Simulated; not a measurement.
# Single-point calculation, with input and output: W

The run: single-point calculation of W (12 atoms in the cell). Method and program: DFT, PBEsol, plane waves, PAW, no spin polarisation.

The structure derives from an entry of the Crystallography Open Database. Figures and captions count atoms from 1; the log counts them from 0 in places.

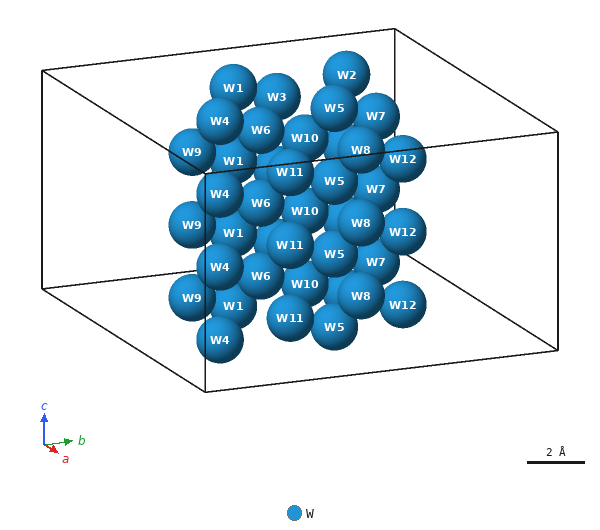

**Figure 1.** The structure (spheres-only view of the 3 repeat of the cell, with the vacuum cut short, seen slightly off an axis; atoms are numbered from 1 in the order of the input). An atom can appear more than once, as a periodic image.

Input:
```yaml
crystal:
  lattice:
    - [16.7, 0.0, 0.0]
    - [0.0, 16.0, 0.0]
    - [0.0, 0.0, 2.6613212445]
  atoms:
    - { symbol: W, position: [0.3487989877, 0.4321171614, 7.5129e-05] }
    - { symbol: W, position: [0.3505437011, 0.7019915702, 0.0003824395] }
    - { symbol: W, position: [0.2769263272, 0.5689341084, 0.6663966595] }
    - { symbol: W, position: [0.5736084619, 0.2987560308, -0.0003698962] }
    - { symbol: W, position: [0.5780744133, 0.5702906913, 3.06873e-05] }
    - { symbol: W, position: [0.5, 0.4291316008, 0.6666666667] }
    - { symbol: W, position: [0.5, 0.7054968396, 0.6666666667] }
    - { symbol: W, position: [0.7230736728, 0.5689341084, 0.6669366738] }
    - { symbol: W, position: [0.4263915381, 0.2987560308, 0.3337032295] }
    - { symbol: W, position: [0.4219255867, 0.5702906913, 0.3333026461] }
    - { symbol: W, position: [0.6512010123, 0.4321171614, 0.3332582043] }
    - { symbol: W, position: [0.6494562989, 0.7019915702, 0.3329508938] }
basis:
  ecutwfc: 420
kpoints:
  mp_grid: { grid: [1, 1, 20], shift: [0.0, 0.0, 0.5] }
hamiltonian:
  xc: pbesol
scf:
  occupations: { method: cold, width: 0.2 }
output:
  forces: true
  eigenvalues: true
  stress: true
```

Run on 4 threads of Intel Xeon @ 2.50GHz (Skylake/Cascade Lake), 192 GiB of memory available, shared host.

Launch command:
```bash
dft run input.yaml --threads 4 --pin off --max-ram 11264MiB --backend cpu --events-out ev --progress --plain --runs-dir out
```

Log:
```
Engine: dft, x86_64-unknown-linux-gnu
Pseudopotentials: kind: paw
Pseudopotential: W, paw, valence charge 14, recommended cutoff 420 eV (normal), W.paw
Functional definition: PBEsol
  exchange = pbesol_x
  correlation = pbesol_c
Crystal: 12 atoms, lattice volume = 711.105 Å³
Basis set: ecut = 420 eV, 13975 PW (Γ), exchange–correlation on 240×216×36 points (8 copies of the dense FFT grid, shifted against one another)
Bands: 101, of which v1, the nominal top of the filled ones, is band 84 counted from 1 (83 counted from 0)
Symmetry: 2 space group operations
Space group: P2 (ITA 3), of the structure as read, at distance tolerance 8.9e-5 Å
k-points: 10 of 20
Non-local potential: W, projectors of the file, l = 0: 3, l = 1: 2, l = 2: 2, l = 3: 1
PAW form: soft (Blöchl's): semilocal exchange-correlation on the pseudo side does not see the compensation charge
PAW frozen core: W, regenerated for the run's functional, and the local potential with it (the file was generated under x = pbe(κ = 0.804, μ = 0.2195149727645171), c = pbe(β = 0.06672455060314922))
PAW one-centre angular grid: W, 590 points (default); XC on 64 Gauss nodes
Initial density: superposition of atomic densities (neutral atoms: chi_scale 0, normalization atom), corrected by the library's trained network
Initial wavefunctions: pseudopotential atomic-orbital guess
Functional: x = pbesol(κ = 0.804, μ = 0.12345679012345678), c = pbesol(β = 0.046)
SCF iter   1: F=—  HF=-123059.627580 eV  |F-HF|=—  |Δ(HF+E_count)|=         —  Δρ=8.69e-3  dr2=4.21e0  ethr=1.77e-3  ⟨swp⟩=8.8  Hψ=5016  notcnv=0
preconditioner: auto → LDOS  [metal: Δε(μ)=0.009 eV  Ē_g=4.392 eV  σ=0.200 eV  W_gap=0.03  n_scr=96 (ndim 8)  ℏωp=11.8 eV  f_vac=0.622  D(μ)=16.14/eV (n_scr^D=88)  β→1.0]
SCF iter   2: F=—  HF=-123059.425473 eV  |F-HF|=—  |Δ(HF+E_count)|=   2.02e-1  S|Δr|=    0.00e0  Δρ=3.80e-3  dr2=3.07e-1  ethr=1.77e-3  ⟨swp⟩=2.2  Hψ=1357  notcnv=0  defer=41
SCF iter   3: F=—  HF=-123059.400369 eV  |F-HF|=—  |Δ(HF+E_count)|=   2.51e-2  S|Δr|=    0.00e0  Δρ=6.78e-4  dr2=2.49e-2  ethr=1.83e-4  ⟨swp⟩=2.0  Hψ=1328  notcnv=0  defer=41
SCF iter   4: F=—  HF=-123059.399763 eV  |F-HF|=—  |Δ(HF+E_count)|=   6.06e-4  S|Δr|=    0.00e0  Δρ=3.08e-4  dr2=1.94e-3  ethr=1.48e-5  ⟨swp⟩=2.9  Hψ=1533  notcnv=0  defer=41
SCF iter   5: F=—  HF=-123059.399478 eV  |F-HF|=—  |Δ(HF+E_count)|=   2.84e-4  S|Δr|=    0.00e0  Δρ=1.03e-4  dr2=1.92e-4  ethr=1.16e-6  ⟨swp⟩=3.2  Hψ=1808  notcnv=0  defer=41
SCF iter   6: F=—  HF=-123059.399495 eV  |F-HF|=—  |Δ(HF+E_count)|=   1.64e-5  S|Δr|=    0.00e0  Δρ=3.78e-5  dr2=3.46e-5  ethr=1.14e-7  ⟨swp⟩=2.8  Hψ=1519  notcnv=0  defer=41
SCF iter   7: F=—  HF=-123059.399959 eV  |F-HF|=—  |Δ(HF+E_count)|=   4.64e-4  S|Δr|=    0.00e0  Δρ=1.52e-5  dr2=5.35e-6  ethr=2.06e-8  ⟨swp⟩=2.4  Hψ=1396  notcnv=0  defer=2
SCF iter   8: F=—  HF=-123059.399960 eV  |F-HF|=—  |Δ(HF+E_count)|=   1.26e-6  S|Δr|=    0.00e0  Δρ=9.13e-6  dr2=9.27e-7  ethr=3.19e-9  ⟨swp⟩=3.2  Hψ=1878  notcnv=0  defer=2
SCF iter   9: F=—  HF=-123059.399960 eV  |F-HF|=—  |Δ(HF+E_count)|=   1.16e-7  S|Δr|=    0.00e0  Δρ=2.53e-6  dr2=1.42e-7  ethr=5.52e-10  ⟨swp⟩=2.9  Hψ=1895  notcnv=0  defer=2
SCF iter  10: F=-123059.399960 eV  HF=-123059.399960 eV  |F-HF|=8.47e-9  |Δ(HF+E_count)|=   1.19e-8  S|Δr|=    0.00e0  Δρ=1.04e-6  dr2=2.31e-8  ethr=5.95e-11  ⟨swp⟩=16.1  Hψ=4812  notcnv=0
SCF 1 converged in 10 iterations: F = -123059.399960 eV  dr2 = 2.31e-8
  greatest PAW one-centre occupation: 1.000 electrons in one spin orbital (limit 2), on the W atom at site 7 (counted from 0), in its partial waves of l = 0
```

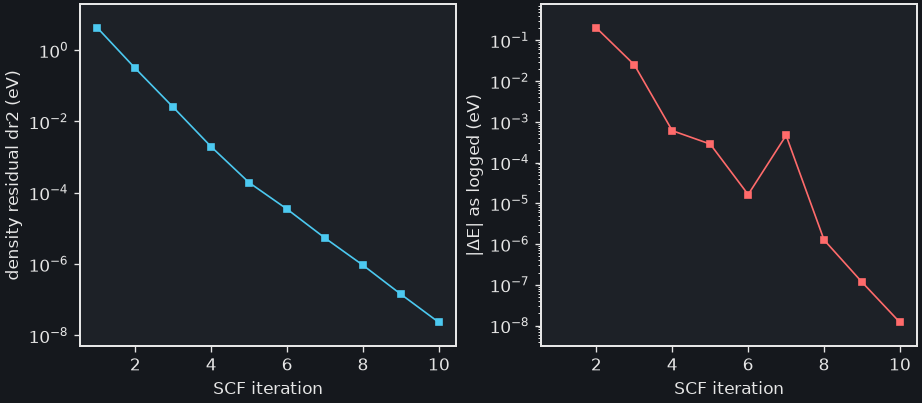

**Figure 2.** Convergence of the self-consistent field: density residual dr2 and size of the energy change against the SCF iteration. The residual falls at every step.

```
SCF converged after 10 iterations
Stability not checked: this state was not tested for a lower state beside it, because cold or Methfessel-Paxton smearing, or corrected tetrahedra, fill the levels in a way that the test cannot read (fill_not_monotonic; see scf.lower_state_search)
Free energy (F): -123059.399960 eV
Harris-Foulkes:  -123059.399960 eV  (|F-HF|=8.47e-9)
Internal energy: -123059.380130 eV  (E = F + TS)
E sigma→0 (E₀):  -123059.393350 eV
Entropy (-TS):   -0.019830 eV (-1.652 meV/atom)
Fermi energy:    2.757867 eV
Step filling:    the computed levels leave a gap of 0.0275 eV = 0.1 smearing widths at the electron count; against every level under it full and every level over it empty, smearing changes F+E_penalty+E_count by +3.456 meV and its σ→0 estimate by +10.066 meV
--- Per-component energies (eV) ---
  E_band       = -4272.184914
  E_kinetic    = 5394.426809
  E_local      = -113322.587879  (includes V_loc(G=0)·N_el)
  E_nonlocal   = 60.349070
  E_hartree    = 53983.553815
  E_xc         = -3165.918502
  E_vxc        = -2842.024143  (∫ρ·V_xc dr)
  E_paw        = -101237.302981  (= ΣΔE_a)
  E_vpaw       = -1529.469908  (= ΣTr[D̂ρ^β])
  E_aug_tail   = -0.000732  (compensation charges beyond the density's cutoff)
  E_ewald      = 35225.438763
  E_core_change = 2.661506  (= ΣΔE_core)
  E_smearing   = -0.019830  (= −TS)
  E_closure    = -0.000000  (closes the sum)
  Σ components = -123059.399960   (vs F -123059.399960, Δ=0.00e0)
--- Forces (eV/Å), atoms counted from 1 ---
  atom   1  W      0.00381170     0.00202882    -0.00016600
  atom   2  W     -0.02658423     0.01567448     0.03509433
  atom   3  W     -0.02648759     0.01499065    -0.03591575
  atom   4  W     -0.00024462    -0.03000553    -0.03507308
  atom   5  W     -0.03952884    -0.02159787    -0.00168163
  atom   6  W      0.00000000     0.04390724     0.00000000
  atom   7  W      0.00000000    -0.00613829     0.00000000
  atom   8  W      0.02648759     0.01499065     0.03591575
  atom   9  W      0.00024462    -0.03000553     0.03507308
  atom  10  W      0.03952884    -0.02159787     0.00168163
  atom  11  W     -0.00381170     0.00202882     0.00016600
  atom  12  W      0.02658423     0.01567448    -0.03509433
  max |Σ_I F_I| component: 5.00e-5 eV/Å
--- Stress (GPa, compression-positive) ---
        0.048862       0.000000       0.001258
        0.000000       0.049472       0.000000
        0.001258       0.000000      -0.117754
  P = ⅓ Tr σ = -0.0065 GPa (-0.065 kbar)
--- Band table (eV; the first three rows and the last of 10) ---
  k-point 0: bands = ["-71.3773", "-71.3238", "-71.3226", "-71.0899", "-71.0895", "-71.0868", "-71.0341", "-71.0338", "-71.0218", "-70.9857", "-70.9757", "-70.9753", "-36.3527", "-36.2433", "-36.2390", "-36.0366", "-36.0332", "-36.0282", "-35.7788", "-35.7767", "-35.5748", "-35.4793", "-35.4583", "-35.4465", "-35.3420", "-35.2731", "-35.2641", "-35.2637", "-35.2518", "-35.1113", "-35.0941", "-35.0294", "-35.0168", "-34.9918", "-34.9857", "-34.9550", "-34.8457", "-34.8418", "-34.7350", "-34.6992", "-34.6965", "-34.6545", "-34.6456", "-34.6011", "-34.5996", "-34.5827", "-34.5771", "-34.5699", "-6.0442", "-4.4797", "-4.4768", "-3.2956", "-3.2922", "-3.2638", "-2.9289", "-2.8616", "-2.8435", "-2.1605", "-2.0440", "-1.9795", "-0.8068", "-0.8022", "-0.7439", "-0.2922", "-0.2584", "-0.1870", "-0.0786", "0.0870", "0.1578", "0.5152", "0.6660", "0.7163", "0.8190", "0.9190", "0.9494", "1.2357", "1.3765", "1.4710", "1.4830", "1.7919", "1.8421", "2.3040", "2.4442", "2.5796", "2.9171", "3.0057", "3.0437", "3.1549", "3.5668", "3.6725", "4.1558", "4.1672", "4.3281", "4.3799", "4.5506", "4.6118", "4.6916", "4.8210", "4.8759", "4.9020", "4.9667"]
  k-point 1: bands = ["-71.3721", "-71.3208", "-71.3171", "-71.0862", "-71.0850", "-71.0829", "-71.0304", "-71.0294", "-71.0180", "-70.9818", "-70.9724", "-70.9712", "-36.3378", "-36.2338", "-36.2209", "-36.0306", "-36.0238", "-36.0151", "-35.7718", "-35.7655", "-35.5791", "-35.4784", "-35.4782", "-35.4453", "-35.3741", "-35.2935", "-35.2737", "-35.2697", "-35.2245", "-35.1335", "-35.1009", "-35.0428", "-35.0331", "-35.0198", "-34.9876", "-34.9754", "-34.8631", "-34.8469", "-34.7533", "-34.7518", "-34.7447", "-34.6998", "-34.6870", "-34.6479", "-34.6445", "-34.6389", "-34.6263", "-34.6206", "-5.8742", "-4.3119", "-4.3042", "-3.1223", "-3.1111", "-3.0919", "-2.7446", "-2.6967", "-2.6351", "-1.9670", "-1.9009", "-1.6993", "-0.7666", "-0.7610", "-0.5862", "-0.2719", "-0.1592", "-0.1227", "-0.0585", "0.0331", "0.2609", "0.3295", "0.7104", "0.7533", "0.8005", "0.8813", "1.0793", "1.3101", "1.3504", "1.3877", "1.4527", "1.7152", "1.8598", "2.1062", "2.2810", "2.6372", "2.7231", "2.8594", "2.9154", "2.9864", "3.3880", "3.5146", "3.9120", "3.9720", "3.9935", "4.0645", "4.1974", "4.2430", "4.6065", "4.6402", "4.6480", "4.8778", "4.8837"]
  k-point 2: bands = ["-71.3623", "-71.3140", "-71.3078", "-71.0788", "-71.0767", "-71.0754", "-71.0231", "-71.0214", "-71.0106", "-70.9744", "-70.9657", "-70.9637", "-36.3094", "-36.2119", "-36.1903", "-36.0233", "-35.9996", "-35.9962", "-35.7581", "-35.7473", "-35.6016", "-35.5118", "-35.4794", "-35.4675", "-35.4167", "-35.3219", "-35.2987", "-35.2913", "-35.1909", "-35.1558", "-35.1327", "-35.1056", "-35.0637", "-35.0411", "-35.0160", "-34.9580", "-34.9190", "-34.8723", "-34.8358", "-34.8323", "-34.8246", "-34.7918", "-34.7409", "-34.7349", "-34.7276", "-34.7176", "-34.7040", "-34.6915", "-5.5530", "-4.0015", "-3.9930", "-2.8098", "-2.7935", "-2.7880", "-2.4064", "-2.4051", "-2.2732", "-1.6585", "-1.5985", "-1.2706", "-0.7276", "-0.6311", "-0.4212", "-0.2277", "-0.0921", "-0.0439", "0.0797", "0.1235", "0.1349", "0.4458", "0.6022", "0.6645", "0.8473", "0.9164", "1.1981", "1.2070", "1.2190", "1.4150", "1.6748", "1.6994", "1.7495", "1.8056", "2.1207", "2.2581", "2.6526", "2.6967", "2.7612", "2.7981", "3.1435", "3.1844", "3.4821", "3.6674", "3.7435", "3.7981", "3.8563", "3.8822", "4.2822", "4.3050", "4.3725", "4.6649", "4.7884"]
  k-point 9: bands = ["-71.2606", "-71.2564", "-71.2268", "-71.0075", "-71.0071", "-71.0015", "-70.9546", "-70.9457", "-70.9447", "-70.9038", "-70.9031", "-70.8961", "-36.4231", "-36.4146", "-36.3686", "-36.0940", "-36.0706", "-36.0576", "-35.9895", "-35.9806", "-35.9605", "-35.8432", "-35.8319", "-35.8002", "-35.7238", "-35.7148", "-35.6346", "-35.6182", "-35.6086", "-35.5046", "-35.3785", "-35.3758", "-35.3662", "-35.3357", "-35.3051", "-35.2775", "-35.2611", "-35.1977", "-35.1684", "-35.0578", "-35.0557", "-35.0014", "-34.9431", "-34.9313", "-34.8573", "-34.8326", "-34.7707", "-34.7670", "-3.1814", "-3.1426", "-2.9873", "-2.8648", "-2.8581", "-2.0237", "-2.0037", "-1.9697", "-1.9132", "-1.5785", "-1.5548", "-1.5389", "-1.3649", "-1.2844", "-1.0522", "-0.4656", "-0.4428", "-0.4390", "-0.3216", "-0.0141", "-0.0123", "0.1203", "0.2145", "0.2302", "0.8436", "0.9502", "1.6731", "2.0702", "2.1422", "2.4983", "2.6874", "2.7725", "2.8340", "3.2783", "3.4692", "3.5252", "3.5495", "3.6079", "3.6855", "4.1030", "4.2132", "4.3528", "4.3555", "4.4376", "4.5599", "4.8278", "4.9681", "5.0313", "5.1535", "5.3597", "5.5047", "5.8044", "6.0686"]
```

Key numbers:

```tsv
quantity	value
outcome	converged
electrons treated	168
free energy	−123059.4000 eV
Fermi energy	2.758 eV
gap on the k-point mesh	none (metallic)
largest force (length of the vector)	0.047 eV/Å
wall time	37 s (CPU time 2.3 min)
peak memory	1.8 GiB
```

Settings chosen away from the usual ones: scf.occupations.method set to cold (from gaussian); scf.occupations.width set to 0.2 (from 0.05); kpoints.mp_grid.shift set to [0.0, 0.0, 0.5]. These settings are looser than, or depart from, a standard set-up, so the numbers are not reference values for this system. Spin–orbit coupling is left out, which matters for W.
